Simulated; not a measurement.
**V3MoSe8: a trial structure relaxed**

The task: take a trial cell of V3MoSe8 to zero force and stress, then test the end with a random kick.

Computed with an electronic-structure code (DFT PBE, scalar-relativistic, plane waves, PAW, unless a step's input says otherwise).

## Step 1: The starting structure

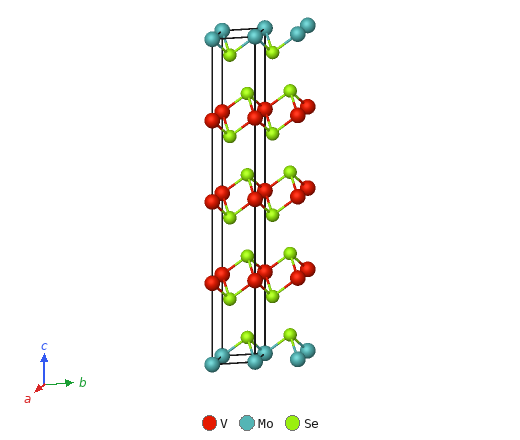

The starting structure, seen slightly off an axis (vanadium red, molybdenum teal, selenium green). 1×2×1 cells are drawn. Atoms on the faces are drawn again on the opposite ones.

Coordinates:

```cif
data_structure
_symmetry_space_group_name_H-M 'P 1'
_symmetry_Int_Tables_number 1
_cell_length_a 3.5435
_cell_length_b 3.5435
_cell_length_c 26.2677
_cell_angle_alpha 90.000
_cell_angle_beta 90.000
_cell_angle_gamma 120.000
_cell_volume 285.64
loop_
_atom_site_label
_atom_site_type_symbol
_atom_site_fract_x
_atom_site_fract_y
_atom_site_fract_z
_atom_site_occupancy
V1 V 0.00000 0.00000 0.75000 1
V2 V 0.00000 0.00000 0.25000 1
V3 V 0.00000 0.00000 0.50000 1
Mo1 Mo 0.00000 0.00000 0.00000 1
Se1 Se 0.66667 0.33333 0.93968 1
Se2 Se 0.66667 0.33333 0.18968 1
Se3 Se 0.66667 0.33333 0.43968 1
Se4 Se 0.66667 0.33333 0.68968 1
Se5 Se 0.33333 0.66667 0.81032 1
Se6 Se 0.33333 0.66667 0.06032 1
Se7 Se 0.33333 0.66667 0.31032 1
Se8 Se 0.33333 0.66667 0.56032 1
```

The start is an ordering of an alloy on its end members' structure types: elements ordered on the sites of the VSe2 type, V/Mo on V (P-3m1, No. 164).

## Step 2: The guess as it stands, on a coarse mesh

The input, input.yaml:

```yaml
crystal:
  lattice:
    - [3.5435223, 0.0, 0.0]
    - [-1.77176115, 3.06878033, 0.0]
    - [0.0, 0.0, 26.26771773]
  atoms:
    - { symbol: V, position: [0.0, 0.0, 0.75], spin: 2.0 }
    - { symbol: V, position: [0.0, 0.0, 0.25], spin: 2.0 }
    - { symbol: V, position: [0.0, 0.0, 0.5], spin: 2.0 }
    - { symbol: Mo, position: [0.0, 0.0, 0.0], spin: 1.0 }
    - { symbol: Se, position: [0.66666667, 0.33333333, 0.93968226] }
    - { symbol: Se, position: [0.66666667, 0.33333333, 0.18968226] }
    - { symbol: Se, position: [0.66666667, 0.33333333, 0.43968226] }
    - { symbol: Se, position: [0.66666667, 0.33333333, 0.68968226] }
    - { symbol: Se, position: [0.33333333, 0.66666667, 0.81031774] }
    - { symbol: Se, position: [0.33333333, 0.66666667, 0.06031774] }
    - { symbol: Se, position: [0.33333333, 0.66666667, 0.31031774] }
    - { symbol: Se, position: [0.33333333, 0.66666667, 0.56031774] }
basis:
  ecutwfc: 420
kpoints:
  mp_grid: { grid: [6, 6, 1] }
hamiltonian:
  xc: pbe
scf:
  occupations: { method: gaussian, width: 0.1 }
  lower_state_search: "off"
output:
  forces: true
  stress: true
  eigenvalues: true
  populations: true
magnetization:
  spin_polarized: true
```

Started as:

```
$ dft run input.yaml --threads 4 --pin off --max-ram 8192MiB --backend cpu --events-out ev --progress --plain --runs-dir out
```

What it wrote:

```text
Warning: RAYON_NUM_THREADS=4 ignored (pool sized by the plan → 4); use --threads N
Engine: dft, x86_64-unknown-linux-gnu
Pseudopotentials: kind: paw
Pseudopotential: V, paw, valence charge 13, recommended cutoff 420 eV (normal), V.paw
Pseudopotential: Mo, paw, valence charge 14, recommended cutoff 420 eV (normal), Mo.paw
Pseudopotential: Se, paw, valence charge 16, recommended cutoff 420 eV (normal), Se.paw
Functional definition: PBE
  parameter kappa = 0.804
  parameter beta = 0.06672455060314922
  exchange = pbe_x(kappa = kappa, mu = beta*pi^2/3)
  correlation = pbe_c(beta = beta)
Crystal: 12 atoms, lattice volume = 285.643 Å³
Basis set: ecut = 420 eV, 5541 PW (Γ), exchange–correlation on 48×48×360 points (8 copies of the dense FFT grid, shifted against one another)
Bands: 113, of which v1, the nominal top of the filled ones, is band 91 counted from 1 (90 counted from 0)
Symmetry: 12 space group operations
Space group: P-3m1 (ITA 164), of the structure as read, at distance tolerance 6.6e-5 Å
Magnetic group: BNS 164.85 (UNI 1315), of the structure as read, at distance tolerance 6.6e-5 Å
k-points: 7 of 36
Non-local potential: V, projectors of the file, l = 0: 3, l = 1: 2, l = 2: 3, l = 3: 1
Non-local potential: Mo, projectors of the file, l = 0: 3, l = 1: 2, l = 2: 2, l = 3: 1
Non-local potential: Se, projectors of the file, l = 0: 2, l = 1: 2, l = 2: 3, l = 3: 1
PAW form: soft (Blöchl's): semilocal exchange-correlation on the pseudo side does not see the compensation charge
PAW one-centre angular grid: V, 590 points (default); XC on 64 Gauss nodes
PAW one-centre angular grid: Mo, 590 points (default); XC on 64 Gauss nodes
PAW one-centre angular grid: Se, 590 points (default); XC on 64 Gauss nodes
Starting moments: Σ|m| = 7 μB on 4 of 12 sites
Initial wavefunctions: pseudopotential atomic-orbital guess
Functional: x = pbe(κ = 0.804, μ = 0.2195149727645171), c = pbe(β = 0.06672455060314922)
SCF iter   1: F=—  HF=-57471.401869 eV  |F-HF|=—  |Δ(HF+E_count)|=         —  Δρ=1.08e-1 (↑1.08e-1 ↓1.01e-1)  dr2=6.35e2  dr2_m=5.93e-1  M=5.316 μB ∫|m|=6.525 μB  β_m=0.30  ethr=3.10e-3  ⟨swp⟩=5.6  Hψ=5365  notcnv=0  defer=12
preconditioner: auto → Kerker (q_TF=auto, 2.529 Å⁻¹)  [metal: Δε(μ)=0.065 eV  Ē_g=7.637 eV  σ=0.100 eV  W_gap=0.35  n_scr=98 (ndim 8)  ℏωp=18.3 eV  f_vac=0.079  D(μ)=10.69/eV (n_scr^D=98)]
spin=Collinear: Kerker preconditioning applied to the charge; magnetization (m = ρ↑ − ρ↓) channel mixes plain (no charge-response kernel on spin).
SCF iter   2: F=—  HF=-57459.495827 eV  |F-HF|=—  |Δ(HF+E_count)|=    1.19e1  Δρ=9.30e-2 (↑9.30e-2 ↓2.90e-2)  dr2=4.03e1  dr2_m=3.57e0  M=2.963 μB ∫|m|=3.926 μB  β_m=0.30  ethr=3.10e-3  ⟨swp⟩=3.3  Hψ=3347  notcnv=0  defer=195
preconditioner: auto → Resta (q_TF=auto, 2.529 Å⁻¹)  ε∞=5.6  [insulator: Δε(μ)=0.131 eV  Ē_g=8.480 eV  σ=0.100 eV  W_gap=0.64  n_scr=98 (ndim 8)  ℏωp=18.3 eV  f_vac=0.063  D(μ)=3.38/eV (n_scr^D=12)  ε∞_Penn≈5.6]
spin=Collinear: Resta preconditioning applied to the charge; magnetization (m = ρ↑ − ρ↓) channel mixes plain (no charge-response kernel on spin).
SCF iter   3: F=—  HF=-57455.396904 eV  |F-HF|=—  |Δ(HF+E_count)|=    4.10e0  Δρ=6.69e-2 (↑6.69e-2 ↓2.45e-2)  dr2=2.30e2  dr2_m=2.40e0  M=2.162 μB ∫|m|=4.014 μB  β_m=0.30  ethr=3.10e-3  ⟨swp⟩=3.1  Hψ=2901  notcnv=0  defer=188
SCF iter   4: F=—  HF=-57455.356517 eV  |F-HF|=—  |Δ(HF+E_count)|=   4.04e-2  Δρ=6.21e-2 (↑6.21e-2 ↓2.43e-2)  dr2=2.37e2  dr2_m=1.18e0  M=3.591 μB ∫|m|=4.862 μB  β_m=0.30  ethr=3.10e-3  ⟨swp⟩=2.6  Hψ=1999  notcnv=0  defer=187
SCF iter   5: F=—  HF=-57456.268425 eV  |F-HF|=—  |Δ(HF+E_count)|=   9.12e-1  Δρ=8.11e-2 (↑8.11e-2 ↓2.75e-2)  dr2=1.46e2  dr2_m=2.25e0  M=3.887 μB ∫|m|=5.105 μB  β_m=0.30  ethr=3.10e-3  ⟨swp⟩=2.4  Hψ=2485  notcnv=0  defer=191
SCF iter   6: F=—  HF=-57453.667824 eV  |F-HF|=—  |Δ(HF+E_count)|=    2.60e0  Δρ=4.01e-2 (↑4.01e-2 ↓1.78e-2)  dr2=4.54e1  dr2_m=5.33e-1  M=3.496 μB ∫|m|=5.460 μB  β_m=0.30  ethr=3.10e-3  ⟨swp⟩=3.2  Hψ=3279  notcnv=0  defer=191
SCF iter   7: F=—  HF=-57452.750538 eV  |F-HF|=—  |Δ(HF+E_count)|=   9.17e-1  Δρ=1.13e-2 (↑1.13e-2 ↓7.49e-3)  dr2=4.09e0  dr2_m=1.02e-1  M=3.137 μB ∫|m|=4.875 μB  β_m=0.30  ethr=3.10e-3  ⟨swp⟩=2.4  Hψ=2128  notcnv=0  defer=169
Mixer restart at iter 7: flushing history
spin-set hold released at iteration 7 (site moments contracting): the magnetisation degrees of freedom join the quasi-Newton model from the next iteration; the mixer history was flushed
SCF iter   8: F=—  HF=-57453.545041 eV  |F-HF|=—  |Δ(HF+E_count)|=   7.95e-1  Δρ=4.00e-2 (↑4.00e-2 ↓1.68e-2)  dr2=1.13e2  dr2_m=4.59e-1  M=4.042 μB ∫|m|=5.703 μB  β_m=0.07  ethr=2.26e-3  ⟨swp⟩=3.3  Hψ=2638  notcnv=0  defer=159  recentre
SCF iter   9: F=—  HF=-57452.737595 eV  |F-HF|=—  |Δ(HF+E_count)|=   8.07e-1  Δρ=8.29e-3 (↑8.29e-3 ↓7.21e-3)  dr2=4.00e0  dr2_m=5.15e-2  M=3.205 μB ∫|m|=4.988 μB  β_m=0.08  ethr=2.26e-3  ⟨swp⟩=2.0  Hψ=1934  notcnv=0  defer=177
[... 13 lines left out ...]
SCF iter  23: F=—  HF=-57452.731728 eV  |F-HF|=—  |Δ(HF+E_count)|=   8.10e-6  Δρ=5.07e-5 (↑5.07e-5 ↓4.18e-5)  dr2=3.13e-5  dr2_m=4.50e-6  M=3.345 μB ∫|m|=5.392 μB  β_m=0.55  ethr=1.56e-7  ⟨swp⟩=1.8  Hψ=1511  notcnv=0  defer=157
SCF iter  24: F=—  HF=-57452.731783 eV  |F-HF|=—  |Δ(HF+E_count)|=   5.51e-5  Δρ=2.90e-5 (↑2.90e-5 ↓1.57e-5)  dr2=8.12e-6  dr2_m=9.73e-7  M=3.345 μB ∫|m|=5.396 μB  β_m=0.62  ethr=1.73e-8  ⟨swp⟩=2.0  Hψ=2480  notcnv=0  defer=160
SCF iter  25: F=—  HF=-57452.731784 eV  |F-HF|=—  |Δ(HF+E_count)|=   1.18e-6  Δρ=1.65e-5 (↑1.65e-5 ↓9.70e-6)  dr2=1.06e-6  dr2_m=3.48e-7  M=3.345 μB ∫|m|=5.397 μB  β_m=0.70  ethr=4.49e-9  ⟨swp⟩=2.0  Hψ=1834  notcnv=0  defer=160
SCF iter  26: F=—  HF=-57452.731785 eV  |F-HF|=—  |Δ(HF+E_count)|=   7.77e-7  Δρ=1.33e-5 (↑1.33e-5 ↓8.45e-6)  dr2=2.61e-6  dr2_m=8.86e-8  M=3.344 μB ∫|m|=5.397 μB  β_m=0.58  ethr=5.84e-10  ⟨swp⟩=2.1  Hψ=2675  notcnv=0  defer=160
SCF iter  27: F=—  HF=-57452.731785 eV  |F-HF|=—  |Δ(HF+E_count)|=   3.59e-8  Δρ=1.08e-5 (↑1.08e-5 ↓4.25e-6)  dr2=2.38e-6  dr2_m=5.77e-8  M=3.345 μB ∫|m|=5.397 μB  β_m=0.53  ethr=5.84e-10  ⟨swp⟩=2.0  Hψ=1803  notcnv=0  defer=160
SCF iter  28: F=—  HF=-57452.731785 eV  |F-HF|=—  |Δ(HF+E_count)|=   7.01e-8  Δρ=1.26e-5 (↑1.26e-5 ↓3.62e-6)  dr2=1.89e-6  dr2_m=8.26e-8  M=3.345 μB ∫|m|=5.397 μB  β_m=0.38  ethr=5.84e-10  ⟨swp⟩=2.0  Hψ=1569  notcnv=0  defer=160
SCF iter  29: F=—  HF=-57452.731785 eV  |F-HF|=—  |Δ(HF+E_count)|=   3.41e-8  Δρ=7.84e-6 (↑7.84e-6 ↓1.76e-6)  dr2=7.35e-7  dr2_m=3.54e-8  M=3.344 μB ∫|m|=5.397 μB  β_m=0.55  ethr=5.84e-10  ⟨swp⟩=1.1  Hψ=1418  notcnv=0  defer=160
iter 30 met the thresholds in force, and the SCF goes on: an eigenvalue changes by 0.81 meV, over its tolerance of 0.50 meV (output.eigenvalues, Limitations)
SCF iter  30: F=-57452.731785 eV  HF=-57452.731785 eV  |F-HF|=2.50e-8  |Δ(HF+E_count)|=   1.17e-8  Δρ=1.62e-6 (↑1.62e-6 ↓6.97e-7)  dr2=2.69e-8  dr2_m=1.69e-9  M=3.344 μB ∫|m|=5.397 μB  β_m=0.65  ethr=5.52e-11  ⟨swp⟩=10.4  Hψ=6452  notcnv=0
SCF iter  31: F=-57452.731785 eV  HF=-57452.731785 eV  |F-HF|=3.20e-10  |Δ(HF+E_count)|=  1.46e-10  Δρ=3.08e-7 (↑3.08e-7 ↓2.40e-7)  dr2=6.50e-10  dr2_m=1.35e-10  M=3.344 μB ∫|m|=5.397 μB  ethr=1.49e-11  ⟨swp⟩=1.3  Hψ=3374  notcnv=0
SCF 1 converged in 31 iterations: F = -57452.731785 eV  dr2 = 6.50e-10
SCF converged after 31 iterations
an eigenvalue changed by more than its tolerance at an iteration that met the thresholds in force, so the SCF went on 1 time: the last check found none over its tolerance
Magnetization: 3.3444 μB (92.1722 up, 88.8278 down)
Absolute magnetization: 5.3555 μB (∫|ρ↑−ρ↓|, with the PAW one-centre terms)
Spin contamination: 0.3505 ħ² per cell (⟨S²⟩ above its minimum at these occupations)
Per-site moments (μB) at R_I (Å): [(1.2570746080130077, 1.067400626406434), (1.2570746080130064, 1.067400626406434), (1.2434186404754284, 1.067400626406434), (-0.014923558847387441, 1.067400626406434), (-0.00171785421538978, 1.067400626406434), (-0.11968658678878233, 1.0674006264064344), (-0.12069322533044594, 1.067400626406434), (-0.12068319042095452, 1.067400626406434), (-0.11968658678878252, 1.067400626406434), (-0.0017178542153897171, 1.0674006264064342), (-0.12068319042095432, 1.067400626406434), (-0.12069322533044595, 1.067400626406434)]
Free energy (F): -57452.731785 eV
Harris-Foulkes:  -57452.731785 eV  (|F-HF|=3.20e-10)
Internal energy: -57452.709595 eV  (E = F + TS)
E sigma→0 (E₀):  -57452.720690 eV
Entropy (-TS):   -0.022190 eV (-1.849 meV/atom)
Fermi energy:    8.607515 eV
--- Per-component energies (eV) ---
  E_band       = -4008.317459
  E_kinetic    = 2372.980959
  E_local      = -26649.193025  (includes V_loc(G=0)·N_el)
  E_nonlocal   = -4755.653973
  E_hartree    = 12754.402904
  E_xc         = -1399.093968
  E_vxc        = -1497.722560  (∫ρ·V_xc dr)
  E_paw        = -21831.007618  (= ΣΔE_a)
  E_vpaw       = 1012.471309  (= ΣTr[D̂ρ^β])
  E_aug_tail   = -0.004084  (compensation charges beyond the density's cutoff)
  E_ewald      = -17945.140788
  E_smearing   = -0.022190  (= −TS)
  E_closure    = 0.000000  (closes the sum)
  Σ components = -57452.731785   (vs F -57452.731785, Δ=0.00e0)
--- Forces (eV/Å), atoms counted from 1 ---
  atom   1  V      0.00000000    -0.00000000    -0.00870686
  atom   2  V     -0.00000000     0.00000000     0.00870686
  atom   3  V      0.00000000    -0.00000000     0.00000000
  atom   4  Mo     0.00000000     0.00000000     0.00000000
  atom   5  Se     0.00000000    -0.00000000    -0.07294471
  atom   6  Se    -0.00000000    -0.00000000     0.83644607
  atom   7  Se    -0.00000000    -0.00000000     0.84356541
  atom   8  Se    -0.00000000    -0.00000000     0.85512056
  atom   9  Se     0.00000000     0.00000000    -0.83644607
  atom  10  Se     0.00000000     0.00000000     0.07294471
  atom  11  Se    -0.00000000     0.00000000    -0.85512056
  atom  12  Se     0.00000000     0.00000000    -0.84356541
  max |Σ_I F_I| component: 2.60e-18 eV/Å
--- Stress (GPa, compression-positive) ---
       -6.648431       0.000000       0.000000
        0.000000      -6.648431       0.000000
       -0.000000       0.000000      -4.256094
  P = ⅓ Tr σ = -5.8510 GPa (-58.510 kbar)
--- Band table (eV; the first three rows and the last of 14) ---
  k-point 0 ↑: bands = ["-56.7783", "-56.7783", "-56.7688", "-53.0166", "-39.2250", "-39.2250", "-39.2247", "-39.2247", "-39.1917", "-39.1917", "-39.1916", "-39.1916", "-39.1757", "-39.1755", "-38.8468", "-38.8468", "-38.8468", "-38.8468", "-38.8351", "-38.8351", "-38.8351", "-38.8351", "-38.8250", "-38.8250", "-38.8247", "-38.8247", "-38.8191", "-38.8191", "-38.8191", "-38.8191", "-38.8072", "-38.8072", "-38.8072", "-38.8072", "-38.8068", "-38.8068", "-38.7965", "-38.7965", "-38.7964", "-38.7964", "-38.7949", "-38.7949", "-38.7841", "-38.7839", "-30.5976", "-30.5976", "-30.5976", "-30.5976", "-30.5877", "-30.5877", "-30.5494", "-30.5494", "-30.5386", "-27.0963", "-27.0963", "-26.9523", "-5.5319", "-5.0458", "-5.0139", "-4.9281", "-4.5807", "-4.2374", "-4.1677", "-4.0702", "3.1667", "3.7210", "3.8865", "4.3315", "5.1166", "5.1166", "6.1313", "6.2650", "6.2650", "6.2667", "6.2667", "6.2835", "6.2835", "6.9355", "7.0600", "7.8019", "7.8019", "7.9364", "7.9364", "7.9364", "7.9364", "7.9487", "7.9487", "8.0122", "8.1192", "8.4289", "8.4852", "8.5110", "8.5110", "8.6569", "9.0628", "9.0628", "9.0831", "9.0831", "9.1264", "9.1264", "11.2270", "11.2270", "11.2652", "11.2652", "11.3155", "11.3155", "11.8335", "11.8335", "13.5005", "14.1091", "14.3142", "14.3802", "14.4479"]
  k-point 1 ↑: bands = ["-56.7776", "-56.7776", "-56.7680", "-53.0145", "-39.2248", "-39.2248", "-39.2246", "-39.2243", "-39.1919", "-39.1919", "-39.1915", "-39.1915", "-39.1755", "-39.1753", "-38.8468", "-38.8468", "-38.8464", "-38.8464", "-38.8351", "-38.8351", "-38.8347", "-38.8347", "-38.8249", "-38.8248", "-38.8246", "-38.8243", "-38.8192", "-38.8192", "-38.8191", "-38.8191", "-38.8073", "-38.8073", "-38.8072", "-38.8072", "-38.8066", "-38.8066", "-38.7968", "-38.7967", "-38.7964", "-38.7963", "-38.7947", "-38.7947", "-38.7839", "-38.7837", "-30.6079", "-30.6079", "-30.6000", "-30.6000", "-30.5979", "-30.5901", "-30.5473", "-30.5473", "-30.5365", "-27.1271", "-27.1034", "-26.9456", "-5.2422", "-4.7734", "-4.7491", "-4.6615", "-4.4863", "-4.0832", "-4.0173", "-3.9308", "3.5597", "4.0608", "4.1341", "4.5447", "4.6270", "5.2550", "5.3992", "5.5754", "5.6587", "6.1638", "6.3345", "6.3399", "6.3609", "6.7328", "6.7702", "6.8245", "6.9221", "7.0915", "7.3184", "7.4769", "7.5409", "7.5489", "7.5708", "7.9407", "8.0030", "8.0429", "8.0824", "8.1124", "8.8370", "9.0529", "9.1199", "9.1739", "9.1764", "9.1896", "9.2395", "9.3877", "10.2925", "10.3729", "10.5143", "10.9265", "11.0012", "11.0593", "11.1238", "11.6323", "14.7063", "15.1802", "15.3163", "15.5183", "15.6665"]
  k-point 2 ↑: bands = ["-56.7761", "-56.7761", "-56.7665", "-53.0103", "-39.2249", "-39.2245", "-39.2237", "-39.2235", "-39.1922", "-39.1922", "-39.1915", "-39.1914", "-39.1751", "-39.1749", "-38.8467", "-38.8467", "-38.8456", "-38.8456", "-38.8351", "-38.8351", "-38.8339", "-38.8339", "-38.8249", "-38.8247", "-38.8237", "-38.8236", "-38.8194", "-38.8194", "-38.8192", "-38.8192", "-38.8075", "-38.8075", "-38.8073", "-38.8073", "-38.8062", "-38.8062", "-38.7971", "-38.7970", "-38.7966", "-38.7963", "-38.7943", "-38.7943", "-38.7835", "-38.7833", "-30.6283", "-30.6283", "-30.6183", "-30.6049", "-30.6049", "-30.5949", "-30.5431", "-30.5431", "-30.5323", "-27.1880", "-27.1175", "-26.9323", "-4.6033", "-4.2901", "-4.1137", "-4.0802", "-4.0278", "-3.7415", "-3.6938", "-3.6368", "3.6307", "4.1450", "4.2622", "4.3387", "4.3971", "4.6229", "4.6958", "4.8142", "4.9587", "5.2277", "5.2552", "5.4450", "5.6551", "6.2655", "6.2803", "6.3091", "6.4539", "6.8238", "6.9128", "6.9188", "7.2347", "7.3452", "7.3734", "7.4133", "7.5235", "7.7201", "7.7756", "7.8259", "8.8564", "8.8746", "8.8998", "8.9109", "8.9780", "9.1004", "9.1771", "9.5469", "10.3637", "10.5939", "10.8886", "10.9042", "10.9689", "11.0610", "11.5915", "11.7081", "14.1412", "14.3075", "14.4246", "14.6609", "14.8069"]
  k-point 6 ↓: bands = ["-55.4436", "-55.4390", "-55.4390", "-53.0184", "-39.2241", "-39.2237", "-39.2237", "-39.2234", "-39.1927", "-39.1927", "-39.1925", "-39.1920", "-39.1754", "-39.1754", "-38.8732", "-38.8732", "-38.8731", "-38.8731", "-38.8616", "-38.8616", "-38.8615", "-38.8615", "-38.8515", "-38.8512", "-38.8512", "-38.8511", "-38.8380", "-38.8380", "-38.8378", "-38.8378", "-38.8264", "-38.8264", "-38.8262", "-38.8262", "-38.8213", "-38.8213", "-38.8157", "-38.8157", "-38.8155", "-38.8154", "-38.8097", "-38.8097", "-38.7989", "-38.7989", "-29.3443", "-29.3443", "-29.3388", "-29.3388", "-29.3388", "-29.3388", "-29.1500", "-29.1500", "-29.1500", "-27.1899", "-27.1899", "-26.9413", "-4.0674", "-4.0674", "-3.6104", "-3.6104", "-3.5931", "-3.5931", "-3.5827", "-3.5827", "3.9572", "3.9572", "4.0393", "4.5655", "4.6149", "4.6660", "4.6660", "4.7165", "4.7165", "4.7170", "4.8003", "4.8003", "5.4328", "5.4328", "5.5298", "5.7211", "5.7719", "5.9181", "6.2094", "6.2094", "6.2941", "6.2941", "6.4027", "6.4027", "8.7944", "9.1710", "9.1710", "9.9285", "9.9295", "9.9301", "9.9742", "9.9742", "10.0226", "10.0226", "10.1076", "10.1076", "10.8604", "10.8604", "11.0708", "11.0708", "11.1684", "11.1684", "11.4837", "11.4837", "14.1980", "14.7642", "14.7902", "15.3054", "15.3054"]
--- Löwdin populations: 12 sites ---
  site symbol       q [e]    m [muB]
     0      V     12.2439     1.5078
     1      V     12.2439     1.5078
     2      V     12.2439     1.4919
     3     Mo     13.6378    -0.0189
     4     Se     16.0911    -0.0021
     5     Se     16.3097    -0.1968
     6     Se     16.2963    -0.1976
     7     Se     16.2957    -0.1977
     8     Se     16.3097    -0.1968
     9     Se     16.0911    -0.0021
    10     Se     16.2957    -0.1977
    11     Se     16.2963    -0.1976
  spilling = 0.003564 (of n_electrons = 181.000000)
```

It took 13 s on 4 threads of Intel Xeon 6975P-C (Granite Rapids), shared host; peak memory 1.2 GiB.

By site:

```
atom  moment in the atom's sphere (μB)  Löwdin electrons
  V1                              1.26             12.24
  V2                              1.26             12.24
  V3                              1.24             12.24
 Mo4                             -0.01             13.64
 Se5                              0.00             16.09
 Se6                             -0.12             16.31
 Se7                             -0.12             16.30
 Se8                             -0.12             16.30
 Se9                             -0.12             16.31
Se10                              0.00             16.09
Se11                             -0.12             16.30
Se12                             -0.12             16.30
```

The Löwdin counts miss 0.65 of the 181 electrons, which the atomic orbitals do not span, so they are no charges.

The probe gives pressure -5.9 GPa, largest force 0.86 eV/Å, gap on this mesh none (metal). A cheap, loose relaxation comes first.

[end of part 1 of 4]
